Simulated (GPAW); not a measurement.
A computed N K-edge spectrum of one site in a crystal of Br, Hf and N, with its zero at a photon energy of about 393.2 eV (raw 401.0 eV, less 7.8 eV of added terms; LDA puts this hole about 4 eV below PBE, itself good to a few eV). Method: GPAW, LDA, full core hole (charged cell) in a small cell, dipole transitions, broadening that rises with energy, without spin-orbit coupling.

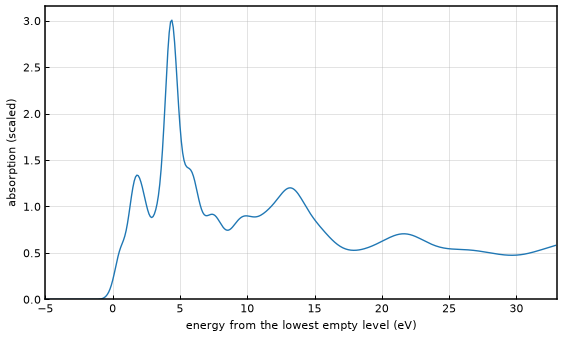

Energy from the lowest empty level; intensity scaled to a mean of 1 over the first 20 eV.

**Question.** What surroundings does the absorber have?

A K edge sees empty p states; the first features are N p mixed into the empty d states of the Hf neighbours, and the broad ones above probably into the cations' higher empty bands. It is atom 5 of HfBrN (R-3m), with 3 Hf at 2.12 Å and 1 Hf at 2.14 Å (distorted tetrahedral, site symmetry 3m). Its main maxima below 24 eV lie at 1.8 eV (1.34), 4.4 eV (3.01), 13.2 eV (1.20) and 21.6 eV (0.71). A near-edge spectrum doesn't fix the structure by itself; it is matched against candidates. The mesh is coarse (0.36 Å⁻¹ between points), so small maxima may be mesh ripples. The structure is a computed Materials Project entry and may be a hypothetical form.

Wall times of the underlying runs (GPAW, LDA, HfBrN, cutoff 500 eV), all on 4 MPI ranks of Arm Neoverse V1, shared host:

| run | atoms | k-mesh | spectrum's k-mesh | empty bands | core hole | wall time |
| --- | --- | --- | --- | --- | --- | --- |
| SCF | 6 | 8×8×8 | – | – | – | 10 min |
| core-level spectrum | 24 | 2×2×2 | 3×3×3 | 311 | FCH | 15 min |

[Hosts, paths, dates, database ids (printed as entryN), source tags and the programs' standing remarks are cut or masked in the printed files.]

[Lists of maxima count a maximum above −3 eV only where it reaches 4 % of the highest in the window and stands out from its surroundings by 2 % of it (1.5 % where it reaches 55 %); shoulders and weaker maxima are passed over, and of the rest the first, up to two pre-edge ones and the few strongest are named.]
